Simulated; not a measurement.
# The crystal structure of CuBiSeO

CuBiSeO, tetragonal, space group P4/nmm (No. 129); a = 3.953 Å and c = 9.107 Å. The picture shows the structure after relaxing cell and atoms with PBE.

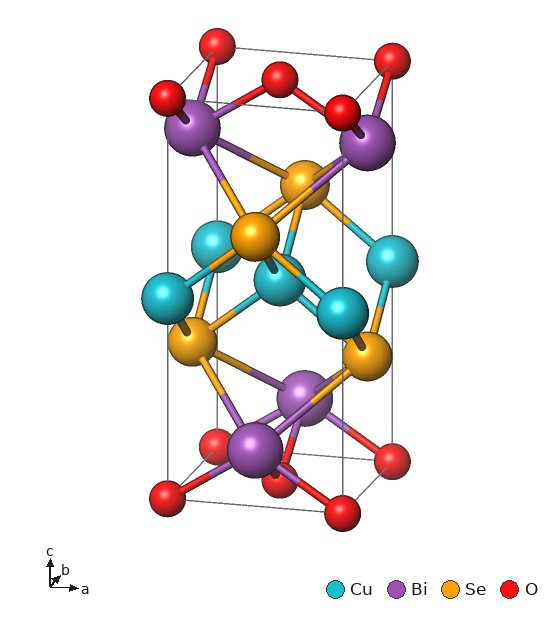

The picture shows more atoms than one cell owns: a corner is shared by eight cells, an edge by four and a face by two. That gives:

```
element        place  drawn  share of each  atoms
     Cu   on an edge      4            1/4      1
     Cu       inside      1              1      1
     Bi    on a face      4            1/2      2
     Se    on a face      4            1/2      2
      O  at a corner      8            1/8      1
      O    on a face      2            1/2      1
```

So the cell holds 2 Cu, 2 Bi, 2 Se and 2 O, which is two formula units of CuBiSeO.

Its volume is 142.32 Å³ and the atoms in it weigh 734.99 u, so the density is 734.99 × 1.6605 / 142.32 = 8.58 g/cm³.

Run time: 65 s on 4 threads of Arm Neoverse V1, shared host (cell relaxation, PBE, CuBiSeO, 8 atoms, k-mesh 8×8×4, cutoff 420 eV).
